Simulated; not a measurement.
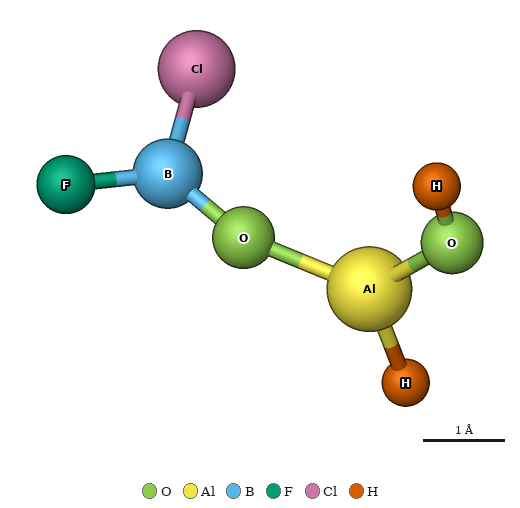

The input geometry (ball-and-stick view, seen at a tilt). Sticks mark near contacts. Bond lengths as drawn: Al–H 1.56 Å, Al–O 1.68 to 1.70 Å, B–Cl 1.77 Å, B–F 1.32 Å, B–O 1.32 Å and H–O 0.96 Å.

**Molecular dynamics, with input and output: AlBH₂ClO₂F (part 1 of 2)**

System: AlBH₂ClO₂F.
Method: UKS PBE/6-31G*.

The geometry comes from this level: PBE0-D4/def2-TZVP.

### Log
```
Functional definition: PBE
  name "PBE"
  cite "Perdew, Burke & Ernzerhof, Phys. Rev. Lett. 77, 3865 (1996) doi:10.1103/PhysRevLett.77.3865"
  parent pbe
  parameter kappa = 0.804
  parameter beta = 0.06672455060314922
  exchange = pbe_x(kappa = kappa, mu = beta*pi^2/3)
  correlation = pbe_c(beta = beta)
1058 factors; their error is unknown
mean field evaluation 1: about -26616.3358 eV, gradient 5.9e1 eV
mean field evaluation 2: about -26551.5993 eV, gradient 1.3e2 eV
mean field evaluation 4: about -26627.7416 eV, gradient 1.3e1 eV
mean field evaluation 8: about -26628.2663 eV, gradient 8.1e-2 eV
mean field evaluation 16: about -26628.2165 eV, gradient 4.3e-5 eV
mean field -26628.21647330 eV, -978.5689061403 hartree, gradient 4.3e-5 eV, S^2 0.000000; 0 other end points of the search recorded, 0 dependent functions left out
the calculation of the forces begins
reference -26628.21651765 eV, -978.5689077700 hartree; 31, 31 occupied and 71, 71 virtual orbitals, 1058 factors
md step     0: t =     0.00 fs  T =  1000.0 K  F+E_penalty+E_count = -26628.21647330 eV  E_kin = 0.775560 eV  conserved = -26627.44091331 eV  (29 SCF iters)
these checks for a lower state are left out or cut short: starts, cluster_reference, orbital_swaps, neighbouring_geometries, increment
1058 factors; their error is unknown
mean field -26628.22360236 eV, -978.5691681285 hartree, gradient 1.7e-5 eV, S^2 0.000000; 0 other end points of the search recorded, 0 dependent functions left out
[... from here on the field's lines of each further geometry are left out, up to the last ...]
md step     1: t =     0.50 fs  T =  1009.0 K  F+E_penalty+E_count = -26628.22360236 eV  E_kin = 0.782508 eV  conserved = -26627.44109467 eV  (32 SCF iters)
md step     2: t =     1.00 fs  T =   998.6 K  F+E_penalty+E_count = -26628.21547509 eV  E_kin = 0.774470 eV  conserved = -26627.44100518 eV  (32 SCF iters)
md step     3: t =     1.50 fs  T =   970.5 K  F+E_penalty+E_count = -26628.19338991 eV  E_kin = 0.752689 eV  conserved = -26627.44070016 eV  (32 SCF iters)
md step     4: t =     2.00 fs  T =   930.6 K  F+E_penalty+E_count = -26628.16204589 eV  E_kin = 0.721745 eV  conserved = -26627.44030171 eV  (32 SCF iters)
md step     5: t =     2.50 fs  T =   886.8 K  F+E_penalty+E_count = -26628.12768943 eV  E_kin = 0.687764 eV  conserved = -26627.43992922 eV  (31 SCF iters)
md step     6: t =     3.00 fs  T =   846.6 K  F+E_penalty+E_count = -26628.09622886 eV  E_kin = 0.656576 eV  conserved = -26627.43966423 eV  (31 SCF iters)
md step     7: t =     3.50 fs  T =   815.4 K  F+E_penalty+E_count = -26628.07189203 eV  E_kin = 0.632368 eV  conserved = -26627.43954657 eV  (30 SCF iters)
md step     8: t =     4.00 fs  T =   795.6 K  F+E_penalty+E_count = -26628.05654786 eV  E_kin = 0.617008 eV  conserved = -26627.43957937 eV  (32 SCF iters)
md step     9: t =     4.50 fs  T =   786.5 K  F+E_penalty+E_count = -26628.04963837 eV  E_kin = 0.609968 eV  conserved = -26627.43973270 eV  (31 SCF iters)
md step    10: t =     5.00 fs  T =   785.0 K  F+E_penalty+E_count = -26628.04866818 eV  E_kin = 0.608815 eV  conserved = -26627.43994455 eV  (32 SCF iters)
md step    11: t =     5.50 fs  T =   786.8 K  F+E_penalty+E_count = -26628.05021853 eV  E_kin = 0.610220 eV  conserved = -26627.44012621 eV  (32 SCF iters)
md step    12: t =     6.00 fs  T =   788.2 K  F+E_penalty+E_count = -26628.05135428 eV  E_kin = 0.611335 eV  conserved = -26627.44018924 eV  (32 SCF iters)
md step    13: t =     6.50 fs  T =   788.0 K  F+E_penalty+E_count = -26628.05098706 eV  E_kin = 0.611111 eV  conserved = -26627.44009463 eV  (32 SCF iters)
md step    14: t =     7.00 fs  T =   787.6 K  F+E_penalty+E_count = -26628.05042673 eV  E_kin = 0.610797 eV  conserved = -26627.43990463 eV  (33 SCF iters)
md step    15: t =     7.50 fs  T =   790.4 K  F+E_penalty+E_count = -26628.05240726 eV  E_kin = 0.612969 eV  conserved = -26627.43977439 eV  (32 SCF iters)
md step    16: t =     8.00 fs  T =   798.5 K  F+E_penalty+E_count = -26628.05877067 eV  E_kin = 0.619322 eV  conserved = -26627.43985382 eV  (32 SCF iters)
md step    17: t =     8.50 fs  T =   810.5 K  F+E_penalty+E_count = -26628.06827266 eV  E_kin = 0.628590 eV  conserved = -26627.44016439 eV  (32 SCF iters)
md step    18: t =     9.00 fs  T =   820.4 K  F+E_penalty+E_count = -26628.07627371 eV  E_kin = 0.636266 eV  conserved = -26627.44057280 eV  (31 SCF iters)
md step    19: t =     9.50 fs  T =   820.6 K  F+E_penalty+E_count = -26628.07668798 eV  E_kin = 0.636451 eV  conserved = -26627.44089068 eV  (32 SCF iters)
the calculation of the forces begins
reference -26628.06483740 eV, -978.5633336239 hartree; 31, 31 occupied and 71, 71 virtual orbitals, 1058 factors
1058 factors; their error is unknown
mean field evaluation 192: about -26628.0648 eV, gradient 1.2e-3 eV
mean field -26628.06479373 eV, -978.5633320189 hartree, gradient 1.8e-5 eV, S^2 0.000000; 1 other end points of the search recorded, 0 dependent functions left out
the calculation of the forces begins
reference -26628.06483740 eV, -978.5633336239 hartree; 31, 31 occupied and 71, 71 virtual orbitals, 1058 factors
md step    20: t =    10.00 fs  T =   805.3 K  F+E_penalty+E_count = -26628.06479373 eV  E_kin = 0.624549 eV  conserved = -26627.44099329 eV  (31 SCF iters)
```

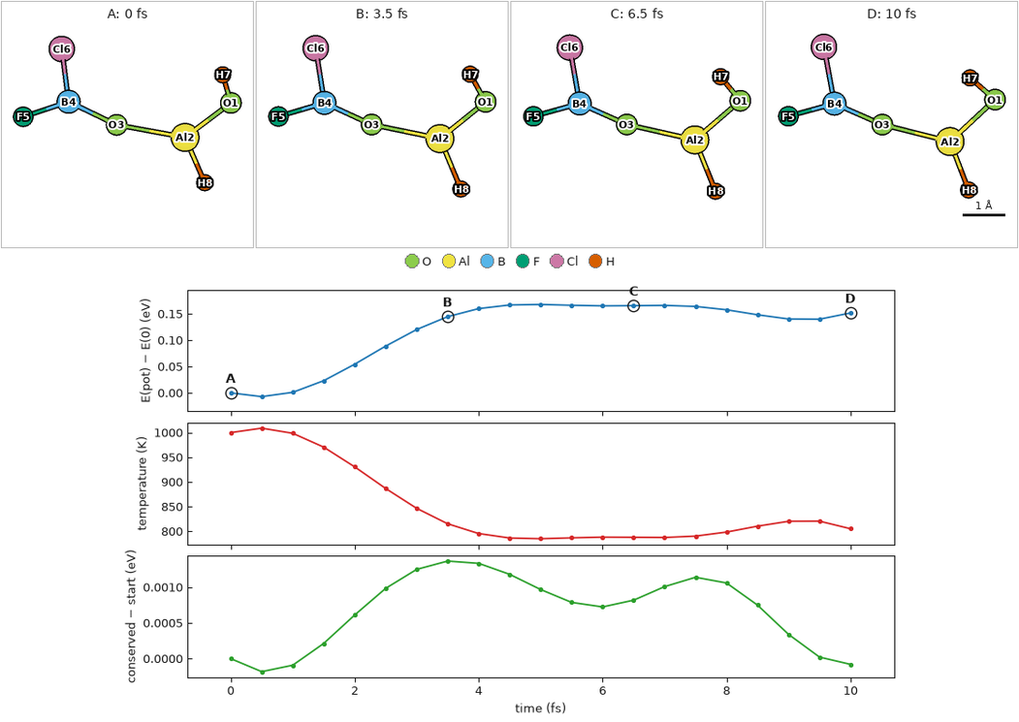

Frames of the molecular dynamics (ball-and-stick, seen at a tilt) above the curves, on which the letters mark them. The trajectory kept here has 21 frames over 10 fs. The temperature starts at 1000 K, ranges from 785 to 1009 K and averages 798 K over the second half. The potential energy ends 0.152 eV above its first value. The conserved quantity stays within 0.0015 eV. After an unweighted best fit of the last frame on the first, the root-mean-square displacement is 0.17 Å, and H7 has moved furthest (0.37 Å).

```
Total energy: -26628.06483740 eV, -978.5633336239 hartree
Atom 0 at    -0.176867    -2.032108    -1.253744 Å, force     0.128016     0.427982     0.664380 eV/Å
Atom 1 at    -0.549966    -1.214813     0.244851 Å, force    -0.198072    -0.605014    -0.717734 eV/Å
Atom 2 at     0.369652     0.218589     0.452842 Å, force    -0.338871     0.383707     0.261268 eV/Å
Atom 3 at     0.482648     1.546409     0.502713 Å, force     0.346209     0.506365    -0.978932 eV/Å
Atom 4 at     1.520331     2.103991     1.098394 Å, force     0.595057     0.191912     0.797451 eV/Å
Atom 5 at    -0.455742     2.765593    -0.454301 Å, force    -0.323837    -0.583144     0.187965 eV/Å
Atom 6 at     0.590678    -1.523391    -1.598442 Å, force    -0.094691    -0.262734    -0.345866 eV/Å
Atom 7 at    -1.584356    -1.728997     1.302328 Å, force    -0.113811    -0.059073     0.131468 eV/Å
Dipole moment:     0.054446    -0.283881     0.125743 e Å
```

### Trajectory as extended XYZ (Å, eV, eV/Å), 21 frames, from step=0 to step=20
```
8
Properties=species:S:1:pos:R:3:forces:R:3 step=0 time_fs=0.0 energy=-26628.21647 temperature=1000.0
O    -0.1539   -2.0778   -1.1797   -0.4471  -0.7324  -0.0887
Al   -0.5512   -1.1509    0.1644   -0.4191  -0.1465   0.2996
O     0.3043    0.2803    0.4891    0.2560  -0.0602   0.1666
B     0.5477    1.5791    0.4674   -0.0336   0.3105  -0.0491
F     1.5793    2.0993    1.1124    0.5201   0.2528   0.3247
Cl   -0.4826    2.7092   -0.4286   -0.2930   0.2677  -0.2502
H     0.5117   -1.8701   -1.8324    0.5940   0.2162  -0.5501
H    -1.6631   -1.6262    1.1517   -0.1773  -0.1081   0.1472
8
Properties=species:S:1:pos:R:3:forces:R:3 step=1 time_fs=0.5 energy=-26628.22360 temperature=1009.0
O    -0.1559   -2.0753   -1.1824   -0.0593  -0.6097  -0.4625
Al   -0.5501   -1.1536    0.1677   -0.6478  -0.2405   0.5046
O     0.3077    0.2784    0.4870    0.1875  -0.2516   0.1748
B     0.5440    1.5744    0.4701    0.0015   0.5653  -0.1239
F     1.5757    2.0993    1.1111    0.5343   0.2442   0.3595
Cl   -0.4811    2.7121   -0.4299   -0.2825   0.2009  -0.2142
H     0.5262   -1.8479   -1.8275    0.2042   0.0948  -0.1731
H    -1.6745   -1.6379    1.1737    0.0621  -0.0034  -0.0652
8
Properties=species:S:1:pos:R:3:forces:R:3 step=2 time_fs=1.0 energy=-26628.21548 temperature=998.6
O    -0.1579   -2.0729   -1.1851    0.3484  -0.4615  -0.8261
Al   -0.5491   -1.1563    0.1710   -0.8488  -0.3268   0.6848
O     0.3112    0.2764    0.4849    0.1207  -0.4396   0.1819
B     0.5404    1.5699    0.4728    0.0383   0.8157  -0.1948
F     1.5721    2.0994    1.1098    0.5455   0.2347   0.3923
Cl   -0.4796    2.7151   -0.4312   -0.2732   0.1353  -0.1788
H     0.5411   -1.8254   -1.8231   -0.2073  -0.0496   0.1985
H    -1.6857   -1.6496    1.1955    0.2764   0.0918  -0.2578
8
Properties=species:S:1:pos:R:3:forces:R:3 step=3 time_fs=1.5 energy=-26628.19339 temperature=970.5
O    -0.1598   -2.0706   -1.1880    0.7217  -0.3048  -1.1286
Al   -0.5482   -1.1590    0.1744   -1.0193  -0.4057   0.8353
O     0.3146    0.2744    0.4829    0.0567  -0.6191   0.1878
B     0.5368    1.5655    0.4755    0.0759   1.0558  -0.2618
F     1.5686    2.0994    1.1086    0.5541   0.2248   0.4234
Cl   -0.4781    2.7180   -0.4324   -0.2651   0.0711  -0.1443
H     0.5555   -1.8030   -1.8181   -0.5859  -0.1981   0.5152
H    -1.6963   -1.6611    1.2167    0.4619   0.1760  -0.4269
8
Properties=species:S:1:pos:R:3:forces:R:3 step=4 time_fs=2.0 energy=-26628.16205 temperature=930.6
O    -0.1616   -2.0683   -1.1910    1.0248  -0.1541  -1.3417
Al   -0.5474   -1.1618    0.1779   -1.1591  -0.4782   0.9537
O     0.3181    0.2723    0.4809   -0.0034  -0.7847   0.1925
B     0.5332    1.5613    0.4782    0.1130   1.2799  -0.3249
F     1.5652    2.0995    1.1074    0.5604   0.2147   0.4529
Cl   -0.4767    2.7209   -0.4337   -0.2584   0.0088  -0.1110
H     0.5686   -1.7812   -1.8120   -0.8954  -0.3348   0.7497
H    -1.7058   -1.6722    1.2369    0.6180   0.2483  -0.5711
8
Properties=species:S:1:pos:R:3:forces:R:3 step=5 time_fs=2.5 energy=-26628.12769 temperature=886.8
O    -0.1633   -2.0661   -1.1942    1.2384  -0.0201  -1.4546
Al   -0.5466   -1.1646    0.1815   -1.2698  -0.5457   1.0395
O     0.3215    0.2701    0.4789   -0.0588  -0.9310   0.1960
B     0.5296    1.5575    0.4807    0.1487   1.4821  -0.3844
F     1.5618    2.0996    1.1063    0.5651   0.2050   0.4812
Cl   -0.4752    2.7238   -0.4350   -0.2532  -0.0513  -0.0789
H     0.5794   -1.7601   -1.8040   -1.1159  -0.4480   0.8918
H    -1.7139   -1.6826    1.2557    0.7454   0.3090  -0.6906
8
Properties=species:S:1:pos:R:3:forces:R:3 step=6 time_fs=3.0 energy=-26628.09623 temperature=846.6
O    -0.1648   -2.0638   -1.1977    1.3541   0.0893  -1.4675
Al   -0.5460   -1.1675    0.1852   -1.3537  -0.6091   1.0940
O     0.3250    0.2678    0.4769   -0.1088  -1.0532   0.1984
B     0.5261    1.5540    0.4832    0.1818   1.6569  -0.4407
F     1.5585    2.0997    1.1052    0.5686   0.1958   0.5085
Cl   -0.4738    2.7268   -0.4364   -0.2494  -0.1088  -0.0482
H     0.5877   -1.7401   -1.7939   -1.2384  -0.5292   0.9419
H    -1.7201   -1.6924    1.2728    0.8457   0.3584  -0.7864
```

The run behind this (8 atoms in its input) took 30 s of wall time on 4 threads of Arm Neoverse V2. Launch command: `dft run in.yaml --threads 4 --pin off --events-out ev --progress --plain --max-ram 10444MiB`. The host was shared, so the time is rough. The program was a development build.
